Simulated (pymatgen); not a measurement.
# Simulated X-ray powder pattern of KAlMo₂O₈

KAlMo₂O₈ (space group P3̄m1, No. 164), a = 5.638 Å and c = 7.318 Å (computed by DFT). This is a computed pattern, not a measured one: kinematic X-ray intensities for Co Kα radiation (1.7903 Å) from 10° to 70°, with B factors of 0.3 to 0.4 Å² and neutral spherical atoms. Lines under 1 % of the strongest are left out.

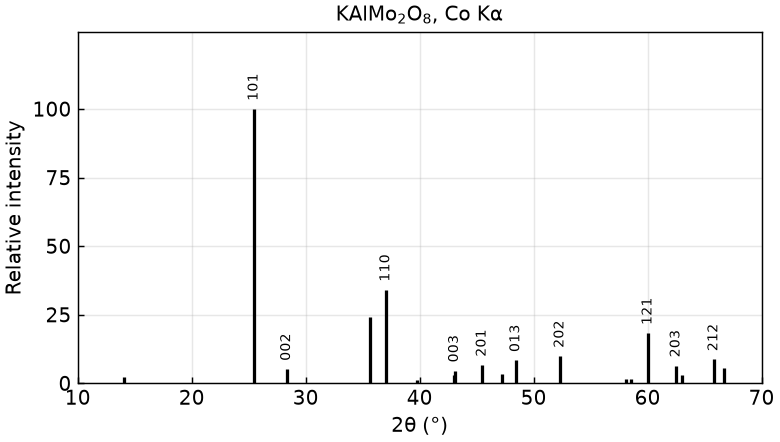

The strongest line is (101) at 2θ = 25.46°, which by Bragg's law belongs to a spacing of 4.062 Å. The next strongest, (110) at 37.03°, reaches 34 % of it. Beyond 46° no line exceeds 19 %; atomic scattering factors for X-rays fall with angle. The first line, (001) at 14.05°, comes from the widest-spaced planes that reflect noticeably, 7.318 Å apart.

The nine strongest lines:

| 2θ (°) | d (Å) | hkl | planes | relative intensity |
| --- | --- | --- | --- | --- |
| 25.46 | 4.062 | 101 | 12 | 100 |
| 35.60 | 2.928 | 102 | 12 | 24 |
| 37.03 | 2.819 | 110 | 6 | 34 |
| 45.48 | 2.316 | 201 | 12 | 7 |
| 48.43 | 2.182 | 013 | 12 | 8 |
| 52.31 | 2.031 | 202 | 12 | 10 |
| 60.03 | 1.789 | 121 | 24 | 18 |
| 62.49 | 1.726 | 203 | 12 | 6 |
| 65.81 | 1.648 | 212 | 24 | 9 |

The run (pymatgen, X-ray powder pattern, KAlMo2O8) took 1.3 s on 1 thread of Arm Neoverse V2, shared host.
